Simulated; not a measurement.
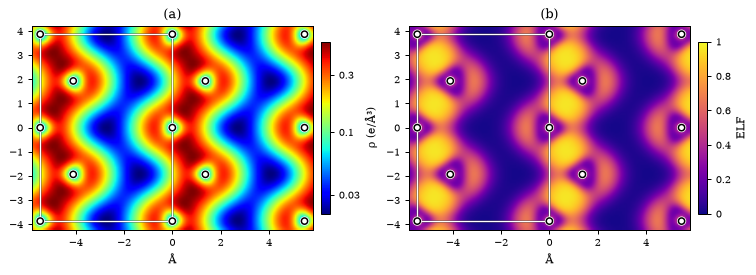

Figure. Si. (a) valence pseudo-density; (b) electron localisation function on the (110) plane of the conventional cell. Circles mark the nuclei in the plane (Si).

Space group Fd-3m; a structure from a database of computed crystals, not necessarily the ambient phase.

Computed with DFT PBE, scalar-relativistic, plane waves, PAW.

```cif
data_structure
_symmetry_space_group_name_H-M 'P 1'
_symmetry_Int_Tables_number 1
_cell_length_a 5.4701
_cell_length_b 5.4701
_cell_length_c 5.4701
_cell_angle_alpha 90.000
_cell_angle_beta 90.000
_cell_angle_gamma 90.000
_cell_volume 163.68
loop_
_atom_site_label
_atom_site_type_symbol
_atom_site_fract_x
_atom_site_fract_y
_atom_site_fract_z
_atom_site_occupancy
Si1 Si 0.25000 0.25000 0.25000 1
Si2 Si 0.75000 0.75000 0.25000 1
Si3 Si 0.75000 0.25000 0.75000 1
Si4 Si 0.25000 0.75000 0.75000 1
Si5 Si 0.00000 0.00000 0.00000 1
Si6 Si 0.50000 0.50000 0.00000 1
Si7 Si 0.50000 0.00000 0.50000 1
Si8 Si 0.00000 0.50000 0.50000 1
```

Q: What does the map show?

A:
- The plane passes through Si nuclei.
- Si–Si (2.37 Å): ρ is about 0.56 e/Å³ halfway; the ELF peaks at about 0.95 between the atoms; a covalent bond.
- Between the atoms the lowest density in this plane is 0.02 e/Å³.

Q: Does the calculation make it a metal, or give it a gap?

A: It is gapped, with a Kohn–Sham gap of 0.65 eV on the k-point mesh, an upper bound to the gap of this method.

Timing: the PBE cell relaxation behind this (2 atoms in its input) took 7.2 s (wall time) on 4 threads of Intel Xeon at 2.1 GHz (Emerald Rapids), with a peak memory of 0.32 GiB. The command was `dft run input.yaml --threads 4 --pin off --max-ram 8192MiB --backend cpu --events-out ev --progress --plain --runs-dir out`. The host was shared, so the time is rough. The program was a development build.
